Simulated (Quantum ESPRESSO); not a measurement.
## SrFeO3: parallel and opposed starts

Does SrFeO3 prefer parallel or opposed moments, or none?

Main program and level: Quantum ESPRESSO 7.5; PBE with U = 4.5 eV on Fe d (ortho-atomic projectors); plane waves with GBRV 1.5 PBE potentials, no spin-orbit coupling.

Experimental background.

For SrFeO3, cubic perovskite (floating-zone crystal annealed at 5 kbar oxygen, 2 K), “Neutron diffraction study of spin and charge ordering in SrFeO(3-delta)” (2012, arxiv:1207.0921) gives, by single-crystal neutron diffraction: moment (ordered Fe4+ moment in helical phase I) 2.96 ± 0.012 μB.

Most raw output is cut from this account.

## (1) Starting point

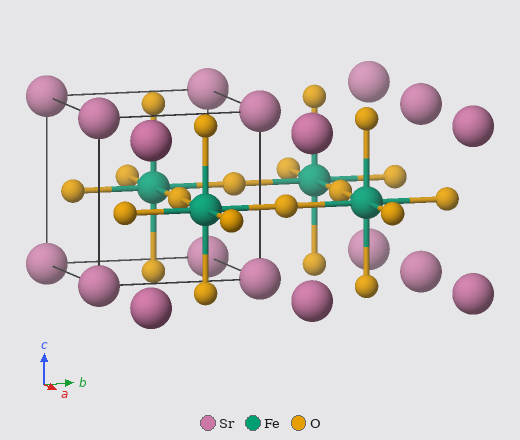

The cell as given, slightly off an axis (strontium pink, iron teal, oxygen orange). 2×2×1 cells are drawn. Some periodic images of atoms are drawn too.

The cell comes from Materials Project 2023-11-01, a database of computed structures, and need not be the stable phase.

## (2) Run 1 (ferro +)

The signs are those of the starting moments on the seeded atoms, the atoms that are given a moment.

pw.in reads:

```
&CONTROL
  calculation = 'scf'
  prefix = 'pwscf'
  outdir = './tmp'
  pseudo_dir = './pseudo'
  disk_io = 'nowf'
/
&SYSTEM
  ibrav = 0
  celldm(1) = 8
  nat = 5
  ntyp = 3
  ecutwfc = 40
  ecutrho = 280
  nbnd = 33
  occupations = 'smearing'
  smearing = 'fd'
  degauss = 0.00367493
  nspin = 2
  starting_magnetization(1) = 0
  starting_magnetization(2) = 0.25
  starting_magnetization(3) = 0
/
&ELECTRONS
  conv_thr = 1d-08
  electron_maxstep = 150
  mixing_beta = 0.3
/
ATOMIC_SPECIES
Sr     87.6200 sr_pbe_v1.uspp.F.UPF
Fe     55.8450 fe_pbe_v1.5.uspp.F.UPF
O      15.9990 o_pbe_v1.2.uspp.F.UPF
CELL_PARAMETERS alat
   0.9044261814408    0.0000000000000    0.0000000000000
   0.0000000000000    0.9044261814408    0.0000000000000
   0.0000000000000    0.0000000000000    0.9044261814408
ATOMIC_POSITIONS crystal
Sr      0.0000000000    0.0000000000    0.0000000000
Fe      0.5000000000    0.5000000000    0.5000000000
O       0.0000000000    0.5000000000    0.5000000000
O       0.5000000000    0.0000000000    0.5000000000
O       0.5000000000    0.5000000000    0.0000000000
K_POINTS automatic
6 6 6 0 0 0
HUBBARD {ortho-atomic}
U Fe-3d 4.5000
```

Run with:

```
$ OMP_NUM_THREADS=1 mpirun -n 4 pw.x -nk 4 -in pw.in > pw.out
```

Run time: 5.8 s. Hardware: 4 MPI ranks of AMD EPYC 9R45, shared host; peak memory 0.44 GiB.

Spin moment in the atom's sphere by atom:

```
atom  spin moment in the atom's sphere (μB)
 Sr1                                   0.01
 Fe2                                   3.51
  O3                                   0.07
  O4                                   0.07
  O5                                   0.07
```

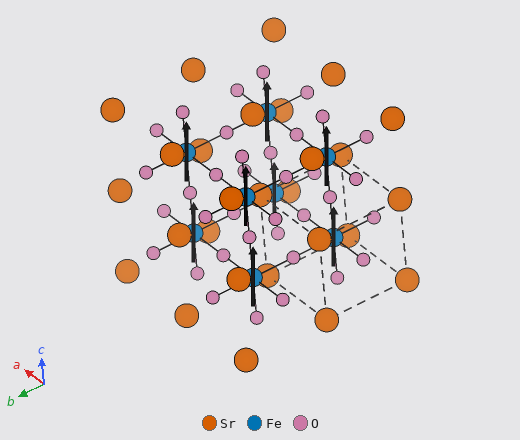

Spin moment in the atom's sphere as arrows, the longest 3.51 μB. Up and down stand for the sign. Arrows give size and sign along the axis of quantisation, drawn up and down the page. 2×2×2 cells are drawn. Some periodic images of atoms are drawn too.

Read from the output:

```yaml
smearing_term_ts: 0.004318 eV
magnetization: 4.08 μB
absolute_magnetization: 4.31 μB
final_state: ferromagnetic
```

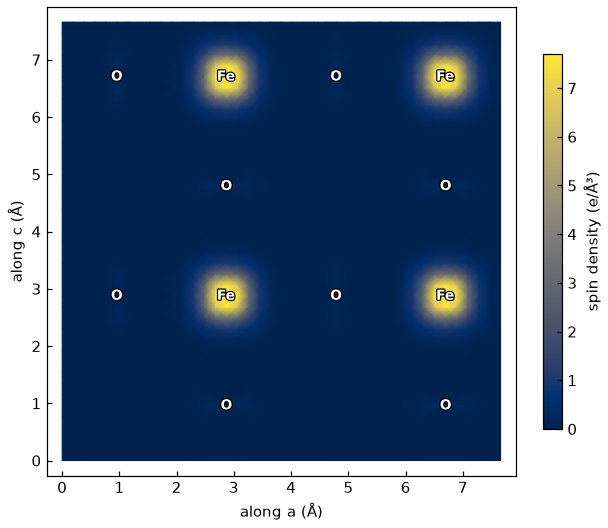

Spin density in the ac plane at fractional y = 0.500, with atoms of Fe and O within 0.2 Å of it. The map starts off the cell's origin, so that atoms lie inside it.

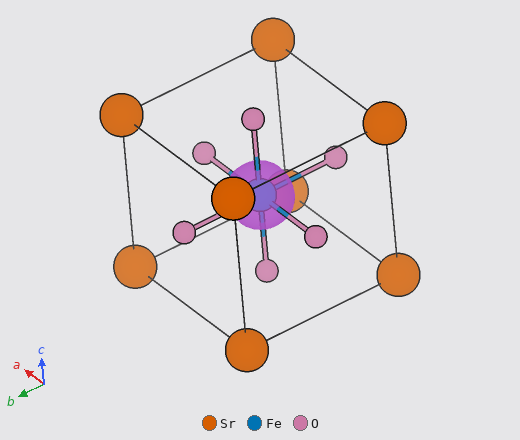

Surface of spin density = 0.57 e/Å³, which holds about 70 % of the integral of its size.

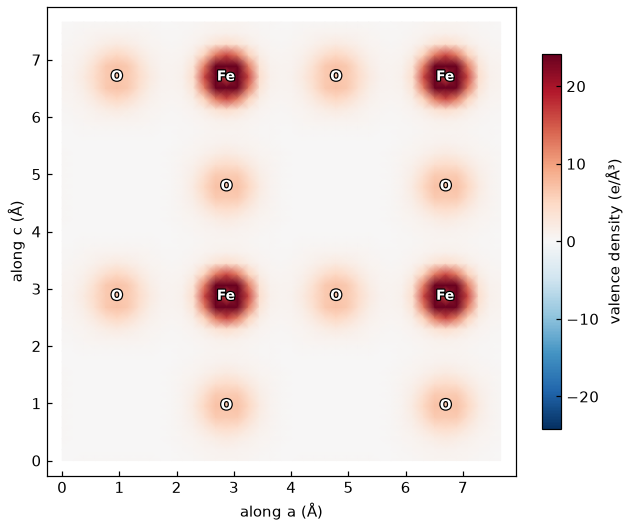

Valence density in the ac plane at fractional y = 0.500, with atoms of Fe and O within 0.2 Å of it. It is the smooth field of the valence electrons, not physical close to the nuclei. The map starts off the cell's origin, so that atoms lie inside it.

## (3) Run 2, typed as antiferro q=(0,1/2,1/2) +−

This order needs a doubled cell of 10 atoms. The wavevector q is in fractions of the reciprocal vectors of the crystal's primitive cell, as the cells of these inputs are built from it; moments change sign between cells as cos(2π q·R).

pw.in reads:

```
&CONTROL
  calculation = 'scf'
  prefix = 'pwscf'
  outdir = './tmp'
  pseudo_dir = './pseudo'
  disk_io = 'nowf'
/
&SYSTEM
  ibrav = 0
  celldm(1) = 8
  nat = 10
  ntyp = 4
  ecutwfc = 40
  ecutrho = 280
  nbnd = 58
  occupations = 'smearing'
  smearing = 'fd'
  degauss = 0.00367493
  nspin = 2
  starting_magnetization(1) = 0
  starting_magnetization(2) = 0.25
  starting_magnetization(3) = -0.25
  starting_magnetization(4) = 0
/
&ELECTRONS
  conv_thr = 2d-08
  electron_maxstep = 150
  mixing_beta = 0.3
/
ATOMIC_SPECIES
Sr     87.6200 sr_pbe_v1.uspp.F.UPF
Fe1    55.8450 fe_pbe_v1.5.uspp.F.UPF
Fe2    55.8450 fe_pbe_v1.5.uspp.F.UPF
O      15.9990 o_pbe_v1.2.uspp.F.UPF
CELL_PARAMETERS alat
   0.9044261814408    0.0000000000000    0.0000000000000
   0.0000000000000    1.8088523628816    0.0000000000000
   0.0000000000000    0.9044261814408    0.9044261814408
ATOMIC_POSITIONS crystal
Sr      0.0000000000    0.0000000000    0.0000000000
Sr      0.0000000000    0.5000000000    0.0000000000
Fe1     0.5000000000    0.0000000000    0.5000000000
Fe2     0.5000000000    0.5000000000    0.5000000000
O       0.0000000000    0.0000000000    0.5000000000
O       0.0000000000    0.5000000000    0.5000000000
O       0.5000000000    0.7500000000    0.5000000000
O       0.5000000000    0.2500000000    0.5000000000
O       0.5000000000    0.2500000000    0.0000000000
O       0.5000000000    0.7500000000    0.0000000000
K_POINTS automatic
6 3 6 0 0 0
HUBBARD {ortho-atomic}
U Fe1-3d 4.5000
U Fe2-3d 4.5000
```

Run time: 29 s. Hardware: 4 MPI ranks; peak memory 0.87 GiB.

Spin moment in the atom's sphere by atom:

```
atom  spin moment in the atom's sphere (μB)
 Sr1                                   0.00
 Sr2                                   0.00
 Fe3                                   3.42
 Fe4                                  -3.42
  O5                                   0.05
  O6                                  -0.05
  O7                                   0.00
  O8                                   0.00
  O9                                   0.00
 O10                                   0.00
```

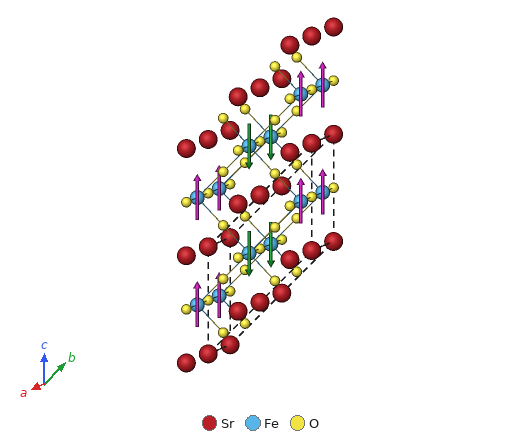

Spin moment in the atom's sphere as arrows, the longest 3.42 μB. Up and down stand for the sign. Arrows give size and sign along the axis of quantisation, drawn up and down the page. The two directions have two colours. 2×1×2 cells are drawn. Some periodic images of atoms are drawn too.

This step gave:

```
smearing term TS       : 0.02708 eV
magnetization          : 0 μB
absolute magnetization : 7.961 μB
final state            : antiferromagnetic
```

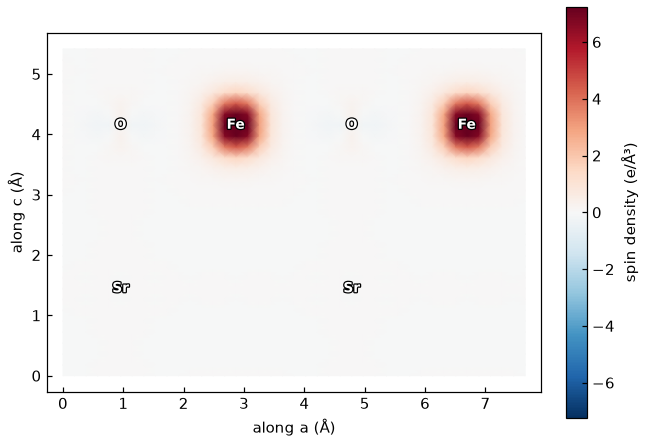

Spin density in the ac plane at fractional y = 0.000, with atoms of Sr and Fe and O within 0.2 Å of it. The map starts off the cell's origin, so that atoms lie inside it.

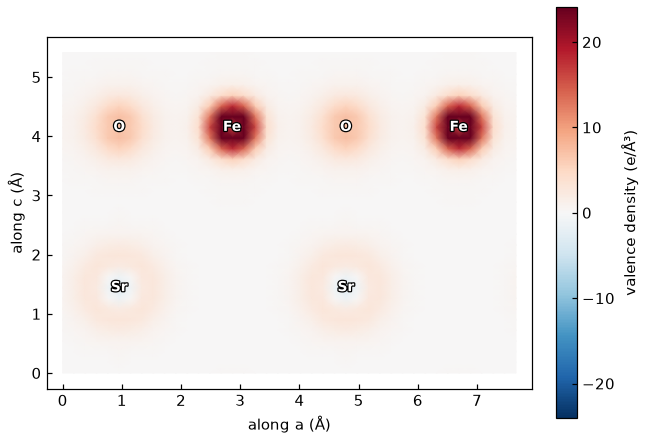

Valence density in the ac plane at fractional y = 0.000, with atoms of Sr and Fe and O within 0.2 Å of it. It is the smooth field of the valence electrons, not physical close to the nuclei. The map starts off the cell's origin, so that atoms lie inside it.

## (4) Run 3 (antiferro q=(0,0,1/2) +−)

The cell is doubled to 10 atoms to hold this order.

pw.in reads:

```
&CONTROL
  calculation = 'scf'
  prefix = 'pwscf'
  outdir = './tmp'
  pseudo_dir = './pseudo'
  disk_io = 'nowf'
/
&SYSTEM
  ibrav = 0
  celldm(1) = 8
  nat = 10
  ntyp = 4
  ecutwfc = 40
  ecutrho = 280
  nbnd = 58
  occupations = 'smearing'
  smearing = 'fd'
  degauss = 0.00367493
  nspin = 2
  starting_magnetization(1) = 0
  starting_magnetization(2) = 0.25
  starting_magnetization(3) = -0.25
  starting_magnetization(4) = 0
/
&ELECTRONS
  conv_thr = 2d-08
  electron_maxstep = 150
  mixing_beta = 0.3
/
ATOMIC_SPECIES
Sr     87.6200 sr_pbe_v1.uspp.F.UPF
Fe1    55.8450 fe_pbe_v1.5.uspp.F.UPF
Fe2    55.8450 fe_pbe_v1.5.uspp.F.UPF
O      15.9990 o_pbe_v1.2.uspp.F.UPF
CELL_PARAMETERS alat
   0.9044261814408    0.0000000000000    0.0000000000000
   0.0000000000000    0.9044261814408    0.0000000000000
   0.0000000000000    0.0000000000000    1.8088523628816
ATOMIC_POSITIONS crystal
Sr      0.0000000000    0.0000000000    0.0000000000
Sr      0.0000000000    0.0000000000    0.5000000000
Fe1     0.5000000000    0.5000000000    0.2500000000
Fe2     0.5000000000    0.5000000000    0.7500000000
O       0.0000000000    0.5000000000    0.2500000000
O       0.0000000000    0.5000000000    0.7500000000
O       0.5000000000    0.0000000000    0.2500000000
O       0.5000000000    0.0000000000    0.7500000000
O       0.5000000000    0.5000000000    0.0000000000
O       0.5000000000    0.5000000000    0.5000000000
K_POINTS automatic
6 6 3 0 0 0
HUBBARD {ortho-atomic}
U Fe1-3d 4.5000
U Fe2-3d 4.5000
```

The job ended after 22 s (4 MPI ranks; peak memory 0.83 GiB).

Spin moment in the atom's sphere by atom:

```
atom  spin moment in the atom's sphere (μB)
 Sr1                                   0.00
 Sr2                                   0.00
 Fe3                                   3.45
 Fe4                                  -3.45
  O5                                   0.06
  O6                                  -0.06
  O7                                   0.06
  O8                                  -0.06
  O9                                   0.00
 O10                                   0.00
```

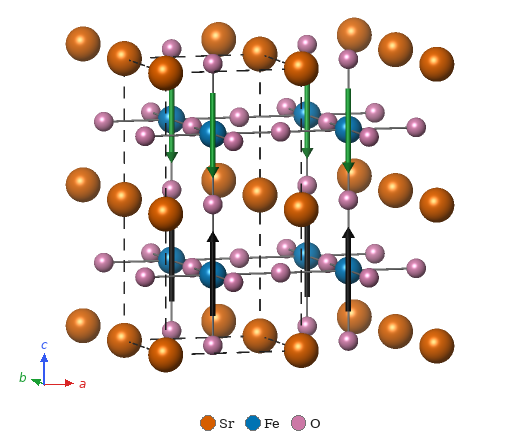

Spin moment in the atom's sphere as arrows, the longest 3.45 μB. Up and down stand for the sign. Arrows give size and sign along the axis of quantisation, drawn up and down the page. The two directions have two colours. 2×2×1 cells are drawn. Some periodic images of atoms are drawn too.

This step gave:

* smearing term TS: 0.01811 eV
* magnetization: 0 μB
* absolute magnetization: 8.255 μB
* final state: antiferromagnetic

## (5) Run 4 (antiferro q=(1/2,1/2,1/2) +−)

The cell is doubled to 10 atoms to hold this order.

pw.in reads:

```
&CONTROL
  calculation = 'scf'
  prefix = 'pwscf'
  outdir = './tmp'
  pseudo_dir = './pseudo'
  disk_io = 'nowf'
/
&SYSTEM
  ibrav = 0
  celldm(1) = 8
  nat = 10
  ntyp = 4
  ecutwfc = 40
  ecutrho = 280
  nbnd = 58
  occupations = 'smearing'
  smearing = 'fd'
  degauss = 0.00367493
  nspin = 2
  starting_magnetization(1) = 0
  starting_magnetization(2) = 0.25
  starting_magnetization(3) = -0.25
  starting_magnetization(4) = 0
/
&ELECTRONS
  conv_thr = 2d-08
  electron_maxstep = 150
  mixing_beta = 0.3
/
ATOMIC_SPECIES
Sr     87.6200 sr_pbe_v1.uspp.F.UPF
Fe1    55.8450 fe_pbe_v1.5.uspp.F.UPF
Fe2    55.8450 fe_pbe_v1.5.uspp.F.UPF
O      15.9990 o_pbe_v1.2.uspp.F.UPF
CELL_PARAMETERS alat
   1.8088523628816    0.0000000000000    0.0000000000000
   0.9044261814408    0.9044261814408    0.0000000000000
   0.9044261814408    0.0000000000000    0.9044261814408
ATOMIC_POSITIONS crystal
Sr      0.0000000000    0.0000000000    0.0000000000
Sr      0.5000000000    0.0000000000    0.0000000000
Fe1     0.7500000000    0.5000000000    0.5000000000
Fe2     0.2500000000    0.5000000000    0.5000000000
O       0.5000000000    0.5000000000    0.5000000000
O       0.0000000000    0.5000000000    0.5000000000
O       0.0000000000    0.0000000000    0.5000000000
O       0.5000000000    0.0000000000    0.5000000000
O       0.0000000000    0.5000000000    0.0000000000
O       0.5000000000    0.5000000000    0.0000000000
K_POINTS automatic
3 6 6 0 0 0
HUBBARD {ortho-atomic}
U Fe1-3d 4.5000
U Fe2-3d 4.5000
```

Run time: 19 s. Hardware: 4 MPI ranks; peak memory 0.81 GiB; 75 s of CPU time.

This step gave:

```
smearing term TS       : 0.01955 eV
magnetization          : 0 μB
absolute magnetization : 7.604 μB
final state            : antiferromagnetic
largest moment         : 3.381 μB
```

## (6) Run 5, typed as no spin polarisation

pw.in reads:

```
&CONTROL
  calculation = 'scf'
  prefix = 'pwscf'
  outdir = './tmp'
  pseudo_dir = './pseudo'
  disk_io = 'nowf'
/
&SYSTEM
  ibrav = 0
  celldm(1) = 8
  nat = 5
  ntyp = 3
  ecutwfc = 40
  ecutrho = 280
  nbnd = 31
  occupations = 'smearing'
  smearing = 'fd'
  degauss = 0.00367493
/
&ELECTRONS
  conv_thr = 1d-08
  electron_maxstep = 150
  mixing_beta = 0.3
/
ATOMIC_SPECIES
Sr     87.6200 sr_pbe_v1.uspp.F.UPF
Fe     55.8450 fe_pbe_v1.5.uspp.F.UPF
O      15.9990 o_pbe_v1.2.uspp.F.UPF
CELL_PARAMETERS alat
   0.9044261814408    0.0000000000000    0.0000000000000
   0.0000000000000    0.9044261814408    0.0000000000000
   0.0000000000000    0.0000000000000    0.9044261814408
ATOMIC_POSITIONS crystal
Sr      0.0000000000    0.0000000000    0.0000000000
Fe      0.5000000000    0.5000000000    0.5000000000
O       0.0000000000    0.5000000000    0.5000000000
O       0.5000000000    0.0000000000    0.5000000000
O       0.5000000000    0.5000000000    0.0000000000
K_POINTS automatic
6 6 6 0 0 0
HUBBARD {ortho-atomic}
U Fe-3d 4.5000
```

The job ended after 3.6 s (4 MPI ranks; peak memory 0.4 GiB; 14 s of CPU time).

Numbers from this step:

- smearing term TS: 0.07962 eV
- final state: non-magnetic (no spin polarisation)

## (7) Energies of the orders

An order is kept where moments of 0.15 μB or more survive with the typed signs; meshes match where a doubled cell samples the same k points as the first cell.

Orders:

```
                       start        final state  typed order kept  energy over the lowest (meV a seeded atom)  largest site moment (μB)  net moment (μB a cell of the first run)  mesh matched  CPU time (s)
                     ferro +      ferromagnetic               yes                                           0                     3.505                                     4.08           yes         21.39
  antiferro q=(0,1/2,1/2) +-  antiferromagnetic               yes                                       198.2                     3.425                                        0           yes           116
    antiferro q=(0,0,1/2) +-  antiferromagnetic               yes                                       93.63                     3.453                                        0           yes         86.33
antiferro q=(1/2,1/2,1/2) +-  antiferromagnetic               yes                                       337.9                     3.381                                        0           yes          75.4
        no spin polarisation       non-magnetic                 -                                        2626                         0                                        0           yes         13.53
```

## (8) Occupations of the corrected shells in the lowest state

Occupations of the Hubbard shells:

```
block  type  shell  spin  electrons             occupation numbers
    2    Fe     3d    up      4.755  0.882 0.882 0.997 0.997 0.997
    2    Fe     3d  down     0.9622  0.144 0.144 0.144 0.266 0.266
```

## (9) Results

```yaml
lowest_state_found: ferromagnetic (from ferro +)
largest_site_moment: 3.51 μB
next_state_with_moments: antiferromagnetic, 93.6 meV a seeded atom higher
state_without_moments_under_the_same_u: 2626 meV a seeded atom higher
```

In words: Under a U the spinless run pays the Hubbard penalty of a partly filled shell, so its energy overstates what forming the moments gains. This is the lowest of 5 collinear or spinless starts, no proof of the ground state. A computed site moment is spin alone and hangs on the region that is counted: the program's spheres do not touch and miss the tail of the moment. Measured moments hold any orbital part as well, and belong to the order of the sample, which need not be the order of this run. In another run degenerate orbitals of a corrected shell are partly filled, so under the U its energy may be too high.

Comparison with the measured values:

| quantity | measured | in the sphere | projected shell |
| --- | --- | --- | --- |
| moment (Fe) (μB) | 2.96 | 3.51 (+18.4 %) | 3.79 (+28.1 %) |

Measured values from arxiv:1207.0921 (2012).

How well it matches: For the moment, of the levels listed nearest comes in the sphere (+18.4 %) and farthest projected shell (+28.1 %). No cell relaxation is part of this session.

[Logs and program files are shortened in this print: banners, set-up blocks, solver, clock and traceback lines can be left out without a mark of their own.]

[Logs are printed without paths, hosts, clocks, repeated set-up lines and the standing remarks that a program may print on its own settings, such as how far it seeks lower states.]

[Hosts, paths, dates, database ids (printed as entryN), source tags and the programs' standing remarks are cut or masked in the printed files.]

[Where a cell is said to come from a database of computed structures, the database is the Materials Project.]
